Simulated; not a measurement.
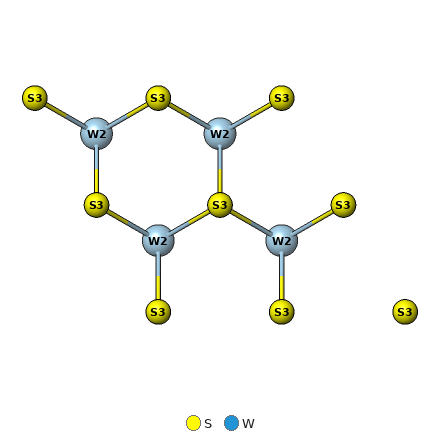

The system is C on a two-dimensional sheet of WS₂ (1H type) (3 atoms of substrate and one adsorbate in a 1 × 1 cell); the picture shows it without the atoms that are moved over the map. C is moved over the surface cell; relaxed at each place: the height of the adsorbate's atoms; substrate rigid; the origin of the map has the adsorbate above S3. Places are given modulo a cell vector. The map is drawn in real space over the plane of the surface. The scan uses a 6 × 6 grid; 10 points were computed and 26 follow by symmetry. Energies are in eV, from the lowest grid point. Energies and slopes of some neighbouring points disagree (a jump in structure or state, or too coarse a mesh). The magnetic moment jumps between some neighbouring points. With one adsorbate in each 1 × 1 cell, its nearest image is 3.2 Å away, so neighbouring adsorbates interact. Level of theory: DFT PBE+D3(BJ), scalar-relativistic, plane waves, PAW. Settings: cutoff 420 eV, k-mesh 9×9×1, gaussian smearing 0.05 eV, spin-polarised.

Range: position of C4 along the first surface vector from 0.000 to 0.833; position of C4 along the second surface vector from 0.000 to 0.833.

> What landscape does the calculation give?

The lowest grid point is at (1/6, 3/6) of the cell vectors [nearest 1 S at 1.66 Å]. The highest grid point, a threefold hollow, (4/6, 2/6) of the cell vectors, lies 0.87 eV above the lowest. At the lowest point the adsorbate has 1 S at 1.66 Å as nearest neighbours, at the highest 3 S at 1.88 Å. Its relaxed height above the top atom is 0.90 Å at the lowest and 0.47 Å at the highest point.

```csv
"second ↓, first →",0/6,1/6,2/6,3/6,4/6,5/6
5/6,0.18,0.41,0.00,0.00,0.41,0.18
4/6,0.50,0.00,0.22,0.00,0.50,0.46
3/6,0.23,0.00,0.00,0.23,0.69,0.69
2/6,0.50,0.41,0.50,0.69,0.87,0.69
1/6,0.18,0.18,0.46,0.69,0.69,0.46
0/6,0.04,0.18,0.50,0.23,0.50,0.18
```

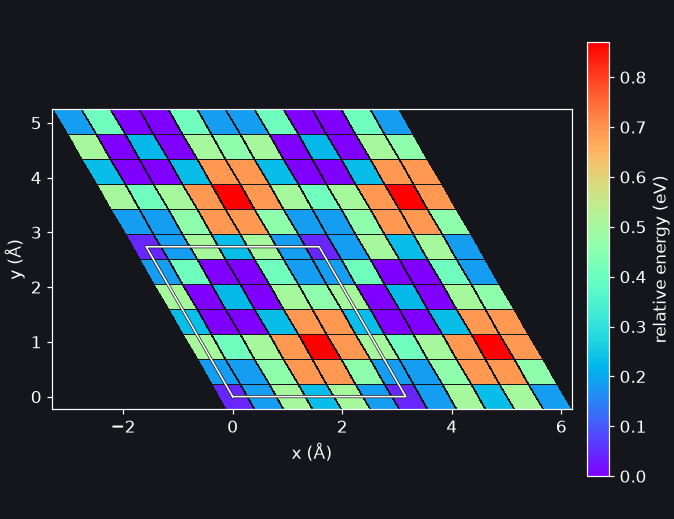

Drawn: one coloured cell a grid point, the outline of one cell of the 2 × 2 shown.

Each point was launched as `dft run input.yaml --threads 1 --pin off --max-ram 3072MiB --backend cpu --events-out ev --progress --plain --runs-dir out`. Time for the 10 points that were run: 15 min on 1 thread of Intel(R) Xeon(R) Platinum 8488C (Sapphire Rapids), on a shared host.

PAW datasets: the set soft_1.
